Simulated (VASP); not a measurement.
# Dynamics of CdGeAs2 at finite temperature, part 2 of 3

Aim: follow CdGeAs2 in time and read averages from the run. The start is a computed cell from the Materials Project.

VASP 6.6.1; PBE with D3(BJ); plane waves and PAW (Cd, As, Ge).

So far. Step 2 (Relax the host): The run ended after 5 ionic steps, 0.007 eV below its first step, once forces and stress met EDIFFG = -0.02.

**3. Molecular dynamics**

System of this step: CdGeAs2. It takes space group I-42d (No. 122, tetragonal). Conventional cell: a = 5.979 Å, b = 5.979 Å, c = 11.310 Å, α = 90.00°, β = 90.00°, γ = 90.00°. Nearest to Cd lie 4 As at 2.64 Å. Nearest to As lie 2 Ge at 2.46 Å and 2 Cd at 2.64 Å. Nearest to Ge lie 4 As at 2.46 Å. Farther neighbours are not listed.

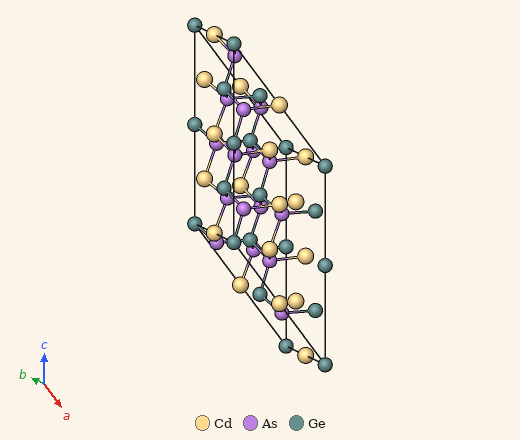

The cell of this step (cadmium orange, arsenic purple, germanium teal). Bonds to atoms that aren't drawn are left out. Some periodic images of atoms are drawn too.

Few k-points, a looser threshold and, at fixed cell, a modest cutoff make many steps affordable, at some cost in the accuracy of forces and more in that of pressure. The electronic smearing is set to the highest ionic temperature of the stage, and to no less than 300 K.

The input, INCAR:

```
SYSTEM = CdGeAs2
PREC = Normal
ENCUT = 240
EDIFF = 1E-04
NELM = 120
ISMEAR = -1
SIGMA = 0.0431
LREAL = Auto
ALGO = VeryFast
GGA = PE
IVDW = 12
NBANDS = 128
LWAVE = .FALSE.
LCHARG = .FALSE.
NCORE = 4
LASPH = .TRUE.
IBRION = 0
NSW = 250
POTIM = 2
TEBEG = 500
TEEND = 500
ISYM = 0
ISIF = 2
NELMIN = 4
MAXMIX = 40
NBLOCK = 1
RANDOM_SEED = 775650 0 0
NWRITE = 1
MDALGO = 4
NHC_NCHAINS = 3
NHC_PERIOD = 40
```

The input, POSCAR:

```
CdGeAs2
1.0
    0.0000000000      0.0000000000     11.3100880616
    5.9791170314     -5.9791170314      0.0000000000
    5.9791170314      5.9791170314    -11.3100880616
Cd As Ge
8 16 8
Direct
    0.5000000000      0.0000000000      0.0000000000
    0.5000000000      0.0000000000      0.5000000000
    0.0000000000      0.5000000000      0.0000000000
    0.0000000000      0.5000000000      0.5000000000
    0.5000000000      0.2500000000      0.2500000000
    0.5000000000      0.2500000000      0.7500000000
    0.0000000000      0.7500000000      0.2500000000
    0.0000000000      0.7500000000      0.7500000000
    0.1121483995      0.0128516005      0.2371483995
    0.1121483995      0.0128516005      0.7371483995
    0.6121483995      0.5128516005      0.2371483995
    0.6121483995      0.5128516005      0.7371483995
    0.6378516005      0.2628516005      0.0128516005
    0.6378516005      0.2628516005      0.5128516005
    0.1378516005      0.7628516005      0.0128516005
    0.1378516005      0.7628516005      0.5128516005
    0.6378516005      0.9871483995      0.2628516005
    0.6378516005      0.9871483995      0.7628516005
    0.1378516005      0.4871483995      0.2628516005
    0.1378516005      0.4871483995      0.7628516005
    0.6121483995      0.7371483995      0.4871483995
    0.6121483995      0.7371483995      0.9871483995
    0.1121483995      0.2371483995      0.4871483995
    0.1121483995      0.2371483995      0.9871483995
    0.5000000000      0.7500000000      0.2500000000
    0.5000000000      0.7500000000      0.7500000000
    0.0000000000      0.2500000000      0.2500000000
    0.0000000000      0.2500000000      0.7500000000
    0.0000000000      0.0000000000      0.0000000000
    0.0000000000      0.0000000000      0.5000000000
    0.5000000000      0.5000000000      0.0000000000
    0.5000000000      0.5000000000      0.5000000000
```

The input, KPOINTS:

```
Automatic mesh
0
Gamma
1 1 1
0 0 0
```

The projector-augmented-wave data sets are Cd, As and Ge (PBE family, release 64).

Command:

```bash
$ mpirun -np 4 vasp_gam
```

The program printed:

```text
[banner, memory and clock lines left out]
running    4 mpi-ranks, on    1 nodes
 distrk:  each k-point on    4 cores,    1 groups
 distr:  one band on    4 cores,    1 groups

 POSCAR found type information on POSCAR CdAsGe
 POSCAR found :  3 types and      32 ions
 LDA part: xc-table for (Slater+PW92), standard interpolation
 POSCAR, INCAR and KPOINTS ok, starting setup
 FFT: planning ... GRIDC
 FFT: planning ... GRID_SOFT
 FFT: planning ... GRID
 WAVECAR not read
 prediction of wavefunctions initialized - no I/O
 entering main loop
       N       E                     dE             d eps       ncg     rms          rms(c)
RMM:   1     0.194260537159E+04    0.19426E+04   -0.51268E+04   128   0.712E+02
RMM:   2     0.390331777794E+03   -0.15523E+04   -0.16337E+04   128   0.233E+02
RMM:   3     0.596715055507E+02   -0.33066E+03   -0.43196E+03   128   0.111E+02
RMM:   4    -0.424395472019E+02   -0.10211E+03   -0.11159E+03   128   0.597E+01
RMM:   5    -0.842685072248E+02   -0.41829E+02   -0.34953E+02   128   0.299E+01
RMM:   6    -0.101176934168E+03   -0.16908E+02   -0.13112E+02   128   0.176E+01
RMM:   7    -0.107317564336E+03   -0.61406E+01   -0.53884E+01   128   0.100E+01
RMM:   8    -0.110144485338E+03   -0.28269E+01   -0.24787E+01   128   0.629E+00
RMM:   9    -0.112204447957E+03   -0.20600E+01   -0.19291E+01   278   0.378E+00
RMM:  10    -0.112464715190E+03   -0.26027E+00   -0.24728E+00   277   0.133E+00
RMM:  11    -0.112500911075E+03   -0.36196E-01   -0.26619E-01   282   0.534E-01
RMM:  12    -0.112505021829E+03   -0.41108E-02   -0.37385E-02   281   0.219E-01    0.166E+01
RMM:  13    -0.108353800061E+03    0.41512E+01   -0.11471E+01   457   0.720E+00    0.115E+01
RMM:  14    -0.107850519180E+03    0.50328E+00   -0.18761E+00   360   0.199E+00    0.449E+00
RMM:  15    -0.107851908636E+03   -0.13895E-02   -0.12812E-01   257   0.105E+00    0.552E-01
RMM:  16    -0.107858417726E+03   -0.65091E-02   -0.17843E-02   257   0.340E-01    0.172E-01
RMM:  17    -0.107861075432E+03   -0.26577E-02   -0.61301E-03   257   0.159E-01    0.934E-02
RMM:  18    -0.107861631215E+03   -0.55578E-03   -0.11768E-03   232   0.798E-02    0.515E-02
RMM:  19    -0.107861664647E+03   -0.33432E-04   -0.28553E-04   175   0.383E-02
      1 T=   500. E= -.11658313E+03 F= -.11858762E+03 E0= -.11854541E+03  EK= 0.20045E+01 SP= -.66E-05 SK= 0.67E-05
 bond charge predicted
       N       E                     dE             d eps       ncg     rms          rms(c)
RMM:   1    -0.107826455299E+03    0.35176E-01   -0.52914E+00   256   0.574E+00    0.618E-01
RMM:   2    -0.107852293792E+03   -0.25838E-01   -0.28897E-01   256   0.147E+00    0.139E-01
RMM:   3    -0.107856115736E+03   -0.38219E-02   -0.40400E-02   261   0.520E-01    0.177E-01
RMM:   4    -0.107856561061E+03   -0.44533E-03   -0.63607E-03   268   0.214E-01    0.157E-01
RMM:   5    -0.107856427000E+03    0.13406E-03   -0.16105E-03   252   0.103E-01    0.481E-02
RMM:   6    -0.107856427193E+03   -0.19261E-06   -0.17931E-04   159   0.348E-02
      2 T=   499. E= -.11658365E+03 F= -.11858239E+03 E0= -.11853999E+03  EK= 0.19987E+01 SP= -.60E-04 SK= 0.61E-04
[... from here on, the cycles between the ionic steps are left out ...]
      5 T=   474. E= -.11658387E+03 F= -.11848209E+03 E0= -.11843870E+03  EK= 0.18984E+01 SP= -.71E-03 SK= 0.55E-03
      9 T=   402. E= -.11658291E+03 F= -.11819057E+03 E0= -.11814512E+03  EK= 0.16101E+01 SP= -.47E-02 SK= 0.23E-02
     13 T=   312. E= -.11658145E+03 F= -.11782295E+03 E0= -.11777505E+03  EK= 0.12514E+01 SP= -.18E-01 SK= 0.78E-02
     17 T=   239. E= -.11658017E+03 F= -.11751672E+03 E0= -.11746653E+03  EK= 0.96056E+00 SP= -.47E-01 SK= 0.23E-01
     21 T=   209. E= -.11657906E+03 F= -.11737470E+03 E0= -.11732277E+03  EK= 0.84080E+00 SP= -.99E-01 SK= 0.54E-01
     25 T=   227. E= -.11657764E+03 F= -.11741722E+03 E0= -.11736430E+03  EK= 0.91631E+00 SP= -.18E+00 SK= 0.99E-01
     29 T=   280. E= -.11657554E+03 F= -.11757821E+03 E0= -.11752508E+03  EK= 0.11280E+01 SP= -.27E+00 SK= 0.15E+00
     33 T=   339. E= -.11657369E+03 F= -.11774799E+03 E0= -.11769518E+03  EK= 0.13681E+01 SP= -.39E+00 SK= 0.19E+00
     37 T=   380. E= -.11657316E+03 F= -.11783067E+03 E0= -.11777830E+03  EK= 0.15331E+01 SP= -.50E+00 SK= 0.22E+00
     41 T=   390. E= -.11657396E+03 F= -.11778750E+03 E0= -.11773537E+03  EK= 0.15703E+01 SP= -.59E+00 SK= 0.24E+00
     45 T=   373. E= -.11657531E+03 F= -.11765062E+03 E0= -.11759827E+03  EK= 0.15022E+01 SP= -.68E+00 SK= 0.25E+00
     49 T=   352. E= -.11657637E+03 F= -.11750838E+03 E0= -.11745530E+03  EK= 0.14162E+01 SP= -.74E+00 SK= 0.26E+00
     53 T=   350. E= -.11657696E+03 F= -.11745178E+03 E0= -.11739740E+03  EK= 0.14078E+01 SP= -.79E+00 SK= 0.26E+00
     57 T=   371. E= -.11657742E+03 F= -.11748896E+03 E0= -.11743290E+03  EK= 0.14905E+01 SP= -.84E+00 SK= 0.26E+00
     61 T=   392. E= -.11657771E+03 F= -.11752757E+03 E0= -.11746996E+03  EK= 0.15746E+01 SP= -.88E+00 SK= 0.25E+00
     65 T=   388. E= -.11657790E+03 F= -.11747043E+03 E0= -.11741222E+03  EK= 0.15621E+01 SP= -.92E+00 SK= 0.25E+00
     69 T=   356. E= -.11657787E+03 F= -.11729915E+03 E0= -.11724226E+03  EK= 0.14336E+01 SP= -.96E+00 SK= 0.24E+00
     73 T=   310. E= -.11657760E+03 F= -.11707093E+03 E0= -.11701777E+03  EK= 0.12463E+01 SP= -.10E+01 SK= 0.25E+00
     77 T=   270. E= -.11657722E+03 F= -.11687289E+03 E0= -.11682536E+03  EK= 0.10885E+01 SP= -.11E+01 SK= 0.26E+00
     81 T=   257. E= -.11657660E+03 F= -.11677846E+03 E0= -.11673723E+03  EK= 0.10365E+01 SP= -.11E+01 SK= 0.28E+00
     85 T=   279. E= -.11657557E+03 F= -.11681699E+03 E0= -.11678165E+03  EK= 0.11243E+01 SP= -.12E+01 SK= 0.31E+00
     89 T=   331. E= -.11657417E+03 F= -.11696451E+03 E0= -.11693414E+03  EK= 0.13328E+01 SP= -.13E+01 SK= 0.33E+00
     93 T=   397. E= -.11657293E+03 F= -.11715986E+03 E0= -.11713325E+03  EK= 0.16018E+01 SP= -.14E+01 SK= 0.34E+00
     97 T=   462. E= -.11657235E+03 F= -.11733672E+03 E0= -.11731258E+03  EK= 0.18610E+01 SP= -.14E+01 SK= 0.33E+00
    101 T=   512. E= -.11657269E+03 F= -.11745337E+03 E0= -.11743040E+03  EK= 0.20613E+01 SP= -.15E+01 SK= 0.32E+00
    105 T=   544. E= -.11657352E+03 F= -.11750124E+03 E0= -.11747838E+03  EK= 0.21876E+01 SP= -.16E+01 SK= 0.30E+00
    109 T=   561. E= -.11657457E+03 F= -.11750003E+03 E0= -.11747640E+03  EK= 0.22559E+01 SP= -.16E+01 SK= 0.27E+00
    113 T=   573. E= -.11657562E+03 F= -.11748703E+03 E0= -.11746197E+03  EK= 0.23023E+01 SP= -.16E+01 SK= 0.25E+00
    117 T=   589. E= -.11657660E+03 F= -.11750014E+03 E0= -.11747331E+03  EK= 0.23653E+01 SP= -.17E+01 SK= 0.22E+00
    121 T=   613. E= -.11657776E+03 F= -.11755676E+03 E0= -.11752848E+03  EK= 0.24620E+01 SP= -.17E+01 SK= 0.20E+00
    125 T=   643. E= -.11657938E+03 F= -.11764556E+03 E0= -.11761682E+03  EK= 0.25795E+01 SP= -.17E+01 SK= 0.18E+00
    129 T=   671. E= -.11658142E+03 F= -.11774071E+03 E0= -.11771257E+03  EK= 0.26886E+01 SP= -.17E+01 SK= 0.16E+00
    133 T=   691. E= -.11658386E+03 F= -.11782417E+03 E0= -.11779711E+03  EK= 0.27675E+01 SP= -.17E+01 SK= 0.15E+00
    137 T=   705. E= -.11658654E+03 F= -.11790305E+03 E0= -.11787655E+03  EK= 0.28203E+01 SP= -.17E+01 SK= 0.15E+00
    141 T=   716. E= -.11658969E+03 F= -.11799671E+03 E0= -.11796956E+03  EK= 0.28633E+01 SP= -.16E+01 SK= 0.15E+00
    145 T=   728. E= -.11659295E+03 F= -.11811742E+03 E0= -.11808817E+03  EK= 0.29068E+01 SP= -.15E+01 SK= 0.17E+00
    149 T=   737. E= -.11659642E+03 F= -.11825639E+03 E0= -.11822422E+03  EK= 0.29404E+01 SP= -.15E+01 SK= 0.19E+00
    153 T=   738. E= -.11659960E+03 F= -.11838660E+03 E0= -.11835190E+03  EK= 0.29387E+01 SP= -.14E+01 SK= 0.22E+00
    157 T=   725. E= -.11660153E+03 F= -.11848478E+03 E0= -.11844941E+03  EK= 0.28857E+01 SP= -.13E+01 SK= 0.25E+00
    161 T=   700. E= -.11660186E+03 F= -.11854155E+03 E0= -.11850845E+03  EK= 0.27835E+01 SP= -.11E+01 SK= 0.29E+00
    165 T=   666. E= -.11660066E+03 F= -.11856076E+03 E0= -.11853282E+03  EK= 0.26487E+01 SP= -.10E+01 SK= 0.31E+00
    169 T=   629. E= -.11659873E+03 F= -.11855752E+03 E0= -.11853610E+03  EK= 0.25054E+01 SP= -.88E+00 SK= 0.33E+00
    173 T=   596. E= -.11659658E+03 F= -.11854850E+03 E0= -.11853294E+03  EK= 0.23742E+01 SP= -.76E+00 SK= 0.33E+00
    177 T=   569. E= -.11659470E+03 F= -.11854756E+03 E0= -.11853611E+03  EK= 0.22683E+01 SP= -.65E+00 SK= 0.33E+00
    181 T=   549. E= -.11659337E+03 F= -.11856055E+03 E0= -.11855149E+03  EK= 0.21904E+01 SP= -.54E+00 SK= 0.32E+00
    185 T=   535. E= -.11659240E+03 F= -.11858274E+03 E0= -.11857483E+03  EK= 0.21329E+01 SP= -.45E+00 SK= 0.31E+00
    189 T=   523. E= -.11659150E+03 F= -.11860710E+03 E0= -.11859956E+03  EK= 0.20865E+01 SP= -.36E+00 SK= 0.29E+00
    193 T=   516. E= -.11659072E+03 F= -.11864596E+03 E0= -.11863834E+03  EK= 0.20613E+01 SP= -.28E+00 SK= 0.28E+00
    197 T=   521. E= -.11659048E+03 F= -.11872475E+03 E0= -.11871681E+03  EK= 0.20800E+01 SP= -.21E+00 SK= 0.26E+00
    201 T=   534. E= -.11659098E+03 F= -.11883519E+03 E0= -.11882682E+03  EK= 0.21312E+01 SP= -.14E+00 SK= 0.25E+00
    205 T=   540. E= -.11659152E+03 F= -.11892043E+03 E0= -.11891174E+03  EK= 0.21568E+01 SP= -.65E-01 SK= 0.24E+00
    209 T=   532. E= -.11659136E+03 F= -.11894587E+03 E0= -.11893732E+03  EK= 0.21232E+01 SP= 0.50E-02 SK= 0.23E+00
    213 T=   523. E= -.11659094E+03 F= -.11896755E+03 E0= -.11895977E+03  EK= 0.20873E+01 SP= 0.74E-01 SK= 0.21E+00
    217 T=   537. E= -.11659121E+03 F= -.11908192E+03 E0= -.11907533E+03  EK= 0.21435E+01 SP= 0.14E+00 SK= 0.20E+00
    221 T=   576. E= -.11659248E+03 F= -.11930229E+03 E0= -.11929690E+03  EK= 0.23004E+01 SP= 0.21E+00 SK= 0.20E+00
    225 T=   616. E= -.11659456E+03 F= -.11953402E+03 E0= -.11952958E+03  EK= 0.24584E+01 SP= 0.29E+00 SK= 0.20E+00
    229 T=   631. E= -.11659596E+03 F= -.11967672E+03 E0= -.11967289E+03  EK= 0.25161E+01 SP= 0.36E+00 SK= 0.20E+00
    233 T=   612. E= -.11659646E+03 F= -.11969194E+03 E0= -.11968839E+03  EK= 0.24386E+01 SP= 0.45E+00 SK= 0.21E+00
    237 T=   566. E= -.11659579E+03 F= -.11960298E+03 E0= -.11959947E+03  EK= 0.22575E+01 SP= 0.54E+00 SK= 0.21E+00
    241 T=   511. E= -.11659415E+03 F= -.11946717E+03 E0= -.11946361E+03  EK= 0.20385E+01 SP= 0.63E+00 SK= 0.20E+00
    245 T=   463. E= -.11659226E+03 F= -.11934464E+03 E0= -.11934108E+03  EK= 0.18459E+01 SP= 0.72E+00 SK= 0.19E+00
    249 T=   433. E= -.11659061E+03 F= -.11928340E+03 E0= -.11927983E+03  EK= 0.17276E+01 SP= 0.80E+00 SK= 0.17E+00
 bond charge predicted
 prediction of wavefunctions
       N       E                     dE             d eps       ncg     rms          rms(c)
RMM:   1    -0.108531817436E+03    0.23979E-02   -0.93642E-03   269   0.100E-01    0.757E-03
RMM:   2    -0.108531946711E+03   -0.12927E-03   -0.12774E-03   225   0.534E-02    0.566E-03
RMM:   3    -0.108531967068E+03   -0.20357E-04   -0.20642E-04   163   0.231E-02    0.495E-03
RMM:   4    -0.108531970726E+03   -0.36579E-05   -0.39075E-05   126   0.113E-02
    250 T=   429. E= -.11659028E+03 F= -.11928102E+03 E0= -.11927742E+03  EK= 0.17127E+01 SP= 0.82E+00 SK= 0.16E+00
 bond charge predicted
 prediction of wavefunctions
 wavefunctions rotated
```

Run time: 32 min. Hardware: 4 MPI ranks of Intel Xeon Platinum 8259CL at 2.50GHz (Skylake/Cascade Lake), shared host; peak memory 0.84 GiB; 2 h of CPU time.

Parts of OUTCAR (step 3):

```text
 Found      1 irreducible k-points:

   k-points           NKPTS =      1   k-points in BZ     NKDIM =      1   number of bands    NBANDS=    128

   dimension x,y,z NGX =    48 NGY =   32 NGZ =   54
   dimension x,y,z NGXF=    96 NGYF=   64 NGZF=  108

   ENCUT  =  240.0 eV  17.64 Ry    4.20 a.u.  14.29 10.68 17.84*2*pi/ulx,y,z

   NELECT =     208.0000    total number of electrons

 Edisp (eV)  -10.74918

 E-fermi :   2.9792

 k-point     1 :       0.0000    0.0000    0.0000
  band No.  band energies     occupation
    ...
    100       2.1826      2.00000
    101       2.2633      2.00000
    102       2.4161      2.00000
    103       2.4571      1.99999
    104       2.7632      1.98678
    105       3.2078      0.00990
    106       3.2549      0.00333
    107       3.5609      0.00000
    108       3.5969      0.00000
    109       3.6640      0.00000
    ...

 Edisp (eV)  -10.74905

  Total     -20.60734   -13.69817   -34.29578     4.28062    -3.29370    -3.32396
  in kB     -40.82840   -27.13958   -67.94870     8.48100    -6.52566    -6.58561
  external pressure =      -45.31 kB  Pullay stress =        0.00 kB

  energy-cutoff  :      240.00
  volume of cell :      808.67
      direct lattice vectors                 reciprocal lattice vectors
     0.000000000  0.000000000 11.310088062     0.083624388  0.083624388  0.088416641
     5.979117031 -5.979117031  0.000000000     0.083624388 -0.083624388  0.000000000
     5.979117031  5.979117031-11.310088062     0.083624388  0.083624388  0.000000000

 POSITION                                       TOTAL-FORCE (eV/Angst)
 -----------------------------------------------------------------------------------
     10.81683     -0.47579     -5.85048        -0.271941     -0.334259      0.234821
      8.61058     -2.15794     -0.33715         0.546267     -0.018373     -0.433710
      8.29703      3.12890      0.11379        -0.060953     -0.114996     -0.503649
      6.25317      1.21389     -5.07089        -0.992185      0.012777     -0.139003
      3.52842     -0.12390      2.18340         0.509474     -0.200452      0.253057
      7.53426      2.64398     -3.02645         0.185934      0.130003      0.658288
      6.97860     -3.44057     -2.71125        -0.066635     -0.316757      0.469672
      9.18000     -0.62270      2.87630         0.049923     -0.176170      0.430021
      1.88030      1.11175     -0.56964         0.316402      0.021108     -0.406891
      4.20081      3.00305      4.00095         0.077123      0.572904     -0.502981
      5.04032     -1.31633      4.47982        -0.646497      0.435177     -0.048895
      7.08429      0.09170     -2.56743         0.431266      0.446088      1.360041
      1.34557     -1.17784      6.88947         0.107226      0.454878      0.138864
      5.52682      2.50073      0.52568         1.111484      0.640341      0.272907
      9.86482      1.51867     -9.84005         0.431058      0.289686     -0.446164
      7.00134     -1.47225     -4.34064        -0.058672     -0.431636     -1.001415
      6.28714     -4.66889      4.21491         1.048869     -0.417329     -1.032607
      4.97750      4.28209     -1.86094        -0.527901     -0.124693      0.524621
      4.31383     -1.94658     -1.74186        -0.524488     -0.005040      0.811857
      8.08041      1.78722     -6.78405         0.616149      0.171803     -0.561201
      7.01370     -1.38428      1.54306        -0.021141      0.533615     -0.219261
      4.34117     -3.63930      7.81669        -0.283636     -0.906850     -0.517308
      4.16494      1.63342     -3.24086         0.241242      0.391200     -0.352765
      0.87884     -0.49629      2.18882        -0.537834      0.574799      0.989205
      5.49410     -2.87177      2.67736        -0.451627     -1.315558      0.406756
      9.48980     -0.39701     -3.46798        -0.173827      0.550778      0.135911
      2.78161     -0.22655      8.78865        -0.078213      0.236177     -0.388144
      6.51364      3.09087     -8.32670        -0.292493     -0.304956      0.000444
     11.63563      0.26115     -0.07922        -0.608074     -0.226781      0.258032
      2.68067      2.37221      5.89579        -0.144701     -0.067147      0.176333
      3.26037     -2.39631      5.86756         0.274913     -0.014050     -0.399603
      5.55788      0.08927      0.01160        -0.203347     -0.489783     -0.134619
 -----------------------------------------------------------------------------------
    total drift:                                0.003163     -0.003499      0.032611

  FREE ENERGIE OF THE ION-ELECTRON SYSTEM (eV)
  ---------------------------------------------------
  free  energy   TOTEN  =      -119.2810205393 eV

  energy  without entropy=     -119.2738284862  energy(sigma->0) =     -119.27742451

[... 3 further parts left out ...]
```

(Part 2 of 3 ends here.)

[Lines on the potential files, build, host, timing and source positions are cut from VASP's logs without a mark.]

[Logs are printed without paths, hosts, clocks, repeated set-up lines and the standing remarks that a program may print on its own settings, such as how far it seeks lower states.]

[Hosts, paths, dates, database ids (printed as entryN), source tags and the programs' standing remarks are cut or masked in the printed files.]

[Runs that stopped without an error message from VASP are left out.]
